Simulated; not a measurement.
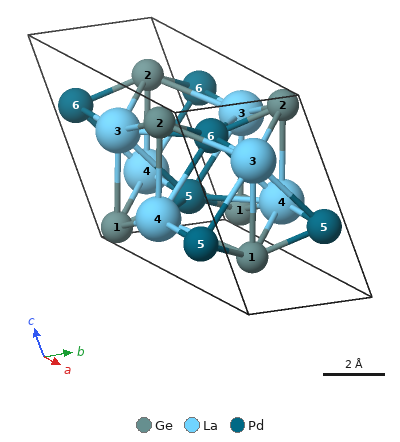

*The input geometry (ball-and-stick view of the cell 2 times as large as that of the calculation, set on its symmetry axes, seen slightly off an axis; atoms are numbered from 1 in the order of the input). An atom can appear more than once, as a periodic image.*

## Run report: LaGePd, single-point calculation

The run: single-point calculation of LaGePd (C2/m, 6 atoms in the cell). Method and program: DFT r2SCAN, scalar-relativistic, plane waves, PAW, no spin polarisation.

The structure derives from a Materials Project entry. Figures and captions count atoms from 1; the log counts them from 0 in places.

Input file
```yaml
crystal:
  lattice:
    - [5.29092225, -2.2920163, 0.0]
    - [5.29092225, 2.2920163, 0.0]
    - [-5.28860658, 0.0, 5.5967188]
  atoms:
    - { symbol: Ge, position: [0.160753, 0.160753, 0.110735] }
    - { symbol: Ge, position: [0.839247, 0.839247, 0.889265] }
    - { symbol: La, position: [0.466485, 0.466485, 0.70601] }
    - { symbol: La, position: [0.533515, 0.533515, 0.29399] }
    - { symbol: Pd, position: [0.814381, 0.814381, 0.278113] }
    - { symbol: Pd, position: [0.185619, 0.185619, 0.721887] }
basis:
  ecutwfc: 500
kpoints:
  mp_grid: { grid: [4, 4, 4] }
hamiltonian:
  xc: r2scan
scf:
  occupations: { method: gaussian, width: 0.1 }
output:
  forces: true
  stress: true
  eigenvalues: true
```

Run on 8 threads of Arm Neoverse V1, 24 GiB of memory available, shared host.

Launch command:
```bash
dft run input.yaml --threads 8 --pin off --max-ram 14336MiB --backend cpu --events-out ev --progress --plain --runs-dir out
```

What the program printed
```
Engine: dft, aarch64-unknown-linux-gnu
Pseudopotentials: kind: paw
Pseudopotential: Ge, paw, valence charge 14, recommended cutoff 500 eV (meta_gga), Ge.paw
Pseudopotential: La, paw, valence charge 11, recommended cutoff 500 eV (meta_gga), La.paw
Pseudopotential: Pd, paw, valence charge 18, recommended cutoff 500 eV (meta_gga), Pd.paw
Functional definition: r2SCAN
  parameter k0 = 0.174
  parameter k1 = 0.065
  parameter a1 = 4.9479
  exchange = r2scan_x(k0 = k0, k1 = k1, a1 = a1)
  correlation = r2scan_c
Crystal: 6 atoms, lattice volume = 135.741 Å³
Basis set: ecut = 500 eV, 3439 PW (Γ), exchange–correlation on 180×180×240 points (64 copies of the dense FFT grid, shifted against one another)
Bands: 52, of which v1, the nominal top of the filled ones, is band 43 counted from 1 (42 counted from 0)
Symmetry: 4 space group operations
Space group: C2/m (ITA 12), of the structure as read, at distance tolerance 5.1e-5 Å
k-points: 24 of 64
Non-local potential: Ge, projectors of the file, l = 0: 2, l = 1: 2, l = 2: 3, l = 3: 1
Non-local potential: La, projectors of the file, l = 0: 3, l = 1: 2, l = 2: 2, l = 3: 3
Non-local potential: Pd, projectors of the file, l = 0: 2, l = 1: 2, l = 2: 2, l = 3: 1
PAW form: soft (Blöchl's): semilocal exchange-correlation on the pseudo side does not see the compensation charge
PAW frozen core: Ge, regenerated for the run's functional (the file was generated under x = pbe(κ = 0.804, μ = 0.2195149727645171), c = pbe(β = 0.06672455060314922))
PAW frozen core: La, regenerated for the run's functional (the file was generated under x = pbe(κ = 0.804, μ = 0.2195149727645171), c = pbe(β = 0.06672455060314922))
PAW frozen core: Pd, regenerated for the run's functional (the file was generated under x = pbe(κ = 0.804, μ = 0.2195149727645171), c = pbe(β = 0.06672455060314922))
PAW one-centre angular grid: Ge, 590 points (default); XC on 160 Gauss nodes
PAW one-centre angular grid: La, 974 points (default); XC on 160 Gauss nodes
PAW one-centre angular grid: Pd, 590 points (default); XC on 160 Gauss nodes
Initial density: superposition of atomic densities (neutral atoms: chi_scale 0, normalization atom), corrected by the library's trained network
Initial wavefunctions: pseudopotential atomic-orbital guess
Functional: x = r2scan, c = r2scan; τ floored in thin density (d = 2e-4 eV/Å³)
SCF iter   1: F=—  HF=-35112.155023 eV  |F-HF|=—  |Δ(HF+E_count)|=         —  Δρ=1.46e-2  dr2=5.20e-1  dr2_τ=4.49e-2  ethr=1.77e-3  ⟨swp⟩=7.0  Hψ=5035  notcnv=0
preconditioner: auto → Kerker (q_TF=auto, 2.528 Å⁻¹)  [metal: Δε(μ)=0.060 eV  Ē_g=14.585 eV  σ=0.100 eV  W_gap=0.30  n_scr=36 (ndim 8)  ℏωp=25.9 eV  f_vac=0.000  D(μ)=2.30/eV (n_scr^D=16)]
SCF iter   2: F=—  HF=-35112.235917 eV  |F-HF|=—  |Δ(HF+E_count)|=   8.09e-2  Δρ=6.69e-3  dr2=7.23e-2  dr2_τ=8.70e-3  ethr=6.04e-4  ⟨swp⟩=4.0  Hψ=2092  notcnv=0  defer=87
SCF iter   3: F=—  HF=-35112.227919 eV  |F-HF|=—  |Δ(HF+E_count)|=   8.00e-3  Δρ=3.01e-3  dr2=2.98e-2  dr2_τ=7.11e-4  ethr=8.41e-5  ⟨swp⟩=3.6  Hψ=2128  notcnv=0  defer=87
SCF iter   4: F=—  HF=-35112.224435 eV  |F-HF|=—  |Δ(HF+E_count)|=   3.48e-3  Δρ=1.09e-3  dr2=1.88e-3  dr2_τ=1.28e-4  ethr=3.47e-5  ⟨swp⟩=3.0  Hψ=1928  notcnv=0  defer=87
SCF iter   5: F=—  HF=-35112.224701 eV  |F-HF|=—  |Δ(HF+E_count)|=   2.67e-4  Δρ=4.57e-4  dr2=4.95e-4  dr2_τ=1.71e-5  ethr=2.19e-6  ⟨swp⟩=2.2  Hψ=2143  notcnv=0  defer=87
SCF iter   6: F=—  HF=-35112.224607 eV  |F-HF|=—  |Δ(HF+E_count)|=   9.40e-5  Δρ=1.82e-4  dr2=9.87e-5  dr2_τ=2.05e-6  ethr=5.76e-7  ⟨swp⟩=2.0  Hψ=1946  notcnv=0  defer=87
SCF iter   7: F=—  HF=-35112.224561 eV  |F-HF|=—  |Δ(HF+E_count)|=   4.60e-5  Δρ=9.38e-5  dr2=3.30e-5  dr2_τ=1.20e-6  ethr=1.15e-7  ⟨swp⟩=2.0  Hψ=1900  notcnv=0  defer=87
SCF iter   8: F=—  HF=-35112.224559 eV  |F-HF|=—  |Δ(HF+E_count)|=   2.70e-6  Δρ=3.40e-5  dr2=3.79e-6  dr2_τ=2.62e-8  ethr=3.83e-8  ⟨swp⟩=2.3  Hψ=1566  notcnv=0  defer=87
SCF iter   9: F=-35112.224559 eV  HF=-35112.224559 eV  |F-HF|=1.41e-8  |Δ(HF+E_count)|=   1.60e-7  Δρ=5.54e-6  dr2=6.25e-8  dr2_τ=2.56e-9  ethr=1.16e-10  ⟨swp⟩=14.8  Hψ=7672  notcnv=0
SCF 1 converged in 9 iterations: F = -35112.224559 eV  dr2 = 6.25e-8
  greatest PAW one-centre occupation: 1.003 electrons in one spin orbital (limit 2), on the Pd atom at site 5 (counted from 0), in its partial waves of l = 0
```

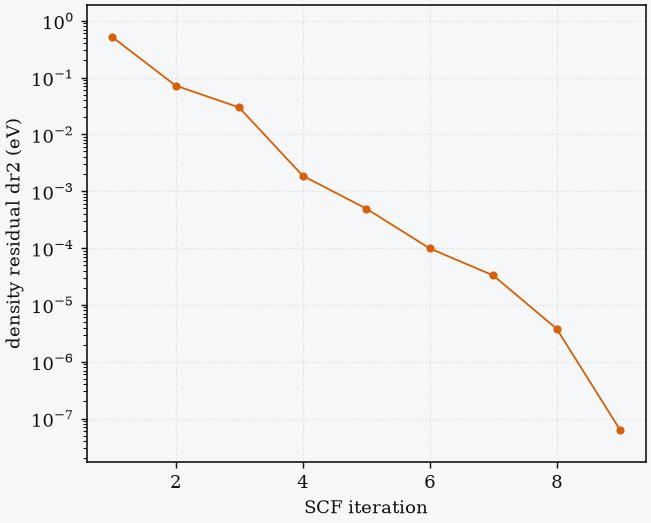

*Convergence of the self-consistent field: density residual dr2 against the SCF iteration.*

The residual falls at every step.

```
SCF converged after 9 iterations
Free energy (F): -35112.224559 eV
Harris-Foulkes:  -35112.224559 eV  (|F-HF|=1.41e-8)
Internal energy: -35112.212233 eV  (E = F + TS)
E sigma→0 (E₀):  -35112.218396 eV
Entropy (-TS):   -0.012325 eV (-2.054 meV/atom)
Fermi energy:    13.360561 eV
--- Per-component energies (eV) ---
  E_band       = -768.778982
  E_kinetic    = 1638.265110
  E_local      = -10499.541856  (includes V_loc(G=0)·N_el)
  E_nonlocal   = 1459.777872
  E_hartree    = 4485.183892
  E_xc         = -724.844460
  E_vxc        = -925.424459  (∫ρ·V_xc dr)
  E_paw        = -22486.912527  (= ΣΔE_a)
  E_vpaw       = -1471.508012  (= ΣTr[D̂ρ^β])
  E_aug_tail   = 0.000250  (compensation charges beyond the density's cutoff)
  E_vtau       = 59.289039  (kinetic-family band-sum trace: ∫τ·v_τ [+ j·A + Jᵃ·Aᵃ] dr)
  E_ewald      = -8981.201834
  E_core_change = -2.938680  (= ΣΔE_core)
  E_smearing   = -0.012325  (= −TS)
  E_closure    = 0.000000  (closes the sum)
  Σ components = -35112.224559   (vs F -35112.224559, Δ=0.00e0)
--- Forces (eV/Å), atoms counted from 1 ---
  atom   1  Ge    -0.14803774    -0.00000000    -0.00932838
  atom   2  Ge     0.14803774     0.00000000     0.00932838
  atom   3  La     0.01057563    -0.00000000     0.08547715
  atom   4  La    -0.01057563     0.00000000    -0.08547715
  atom   5  Pd    -0.07503624     0.00000000     0.04527983
  atom   6  Pd     0.07503624    -0.00000000    -0.04527983
  max |Σ_I F_I| component: 2.78e-17 eV/Å
--- Stress (GPa, compression-positive) ---
       -0.839031       0.000000      -0.657590
        0.000000      -2.422158      -0.000000
       -0.657589      -0.000000      -1.267158
  P = ⅓ Tr σ = -1.5094 GPa (-15.094 kbar)
--- Band table (eV; the first three rows and the last of 24) ---
  k-point 0: bands = ["-73.4581", "-73.4543", "-38.3971", "-38.3951", "-38.3922", "-38.3707", "-38.2976", "-38.2719", "-20.4171", "-20.3315", "-11.4485", "-11.3794", "-11.3637", "-11.3268", "-11.3237", "-11.3118", "-11.3077", "-11.3000", "-11.2891", "-11.2652", "-4.0665", "-3.8721", "-3.6348", "-3.6277", "-3.6040", "-3.4861", "3.0620", "5.3622", "9.2335", "9.4961", "9.7062", "9.8247", "9.8484", "10.1187", "10.3829", "10.4906", "10.5817", "10.7264", "11.0512", "11.6227", "11.8200", "12.7955", "12.8003", "13.6875", "14.3165", "14.5652", "15.5289", "15.7308", "15.7347", "15.7561", "15.7783", "15.8920"]
  k-point 1: bands = ["-73.4581", "-73.4543", "-38.3972", "-38.3951", "-38.3921", "-38.3707", "-38.2972", "-38.2723", "-20.4095", "-20.3384", "-11.4483", "-11.3802", "-11.3637", "-11.3268", "-11.3235", "-11.3120", "-11.3077", "-11.2996", "-11.2891", "-11.2653", "-4.0109", "-3.8622", "-3.6758", "-3.6433", "-3.5900", "-3.5692", "3.2823", "5.4514", "9.0175", "9.4756", "9.4851", "9.7082", "9.9152", "10.0823", "10.3476", "10.4089", "10.5818", "10.7484", "11.1878", "11.8799", "11.9442", "12.8418", "12.9988", "13.3973", "14.3220", "15.1346", "15.2924", "15.4477", "15.6254", "15.7360", "15.8176", "15.9331"]
  k-point 2: bands = ["-73.4581", "-73.4543", "-38.3974", "-38.3951", "-38.3919", "-38.3708", "-38.2968", "-38.2727", "-20.3998", "-20.3474", "-11.4481", "-11.3811", "-11.3636", "-11.3267", "-11.3233", "-11.3122", "-11.3077", "-11.2992", "-11.2890", "-11.2654", "-3.9213", "-3.8115", "-3.7946", "-3.6531", "-3.6479", "-3.5817", "3.5178", "5.5469", "8.8740", "9.4110", "9.4678", "9.6936", "9.7190", "9.7498", "10.2923", "10.4128", "10.5615", "11.0132", "11.4243", "11.5777", "12.5567", "12.6294", "12.9661", "13.9889", "14.4025", "14.9146", "14.9340", "15.1928", "15.6927", "15.7767", "15.8444", "15.9161"]
  k-point 23: bands = ["-73.4581", "-73.4543", "-38.3971", "-38.3950", "-38.3922", "-38.3709", "-38.2976", "-38.2720", "-20.3733", "-20.3714", "-11.4484", "-11.3816", "-11.3651", "-11.3274", "-11.3200", "-11.3113", "-11.3097", "-11.2982", "-11.2889", "-11.2636", "-3.9729", "-3.9036", "-3.6887", "-3.6637", "-3.6472", "-3.5630", "3.5802", "5.1478", "9.2477", "9.4247", "9.4439", "9.4527", "9.9677", "10.0524", "10.1798", "10.4178", "10.4679", "10.6127", "11.6350", "12.0951", "12.7527", "12.7670", "13.3440", "13.8089", "14.4447", "14.8630", "15.4194", "15.5693", "15.6066", "15.6558", "15.6776", "15.7939"]
```

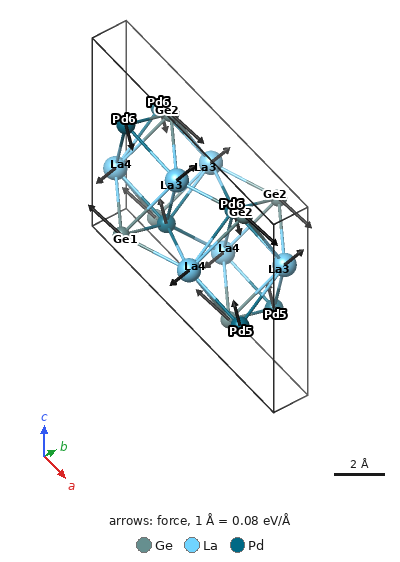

*Forces on the atoms as black arrows (ball-and-stick view of the cell 2 times as large as that of the calculation, set on its symmetry axes, seen slightly off an axis; atoms are numbered from 1 in the order of the input).*

The largest act on Ge1, Ge2 (0.15 eV/Å); Pd5, Pd6 (0.09 eV/Å); La3, La4 (0.09 eV/Å). The geometry is not a stationary point of this energy.

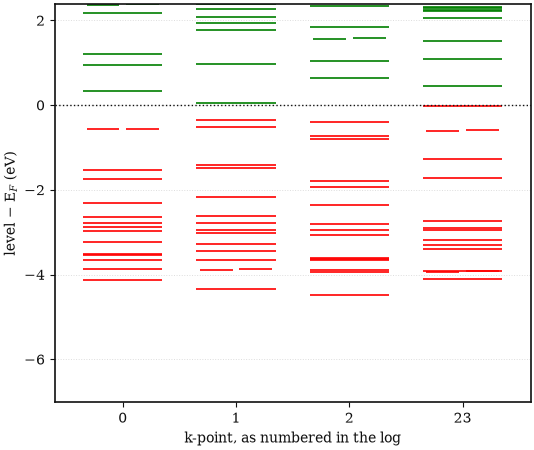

*Kohn–Sham levels near the Fermi level (dotted) at the few k-points that the log prints; levels within 0.02 eV of each other stand side by side.*

The system is metallic on the full mesh.

Summary

```csv
quantity,value
outcome,converged
space group (tolerance 0.01 Å),C2/m (12)
electrons treated,86
free energy,−35112.2246 eV
Fermi energy,13.361 eV
gap on the k-point mesh,none (metallic)
pressure,−1.51 GPa
largest force (length of the vector),0.148 eV/Å
wall time,4.9 s (CPU time 36 s)
peak memory,1.2 GiB
```
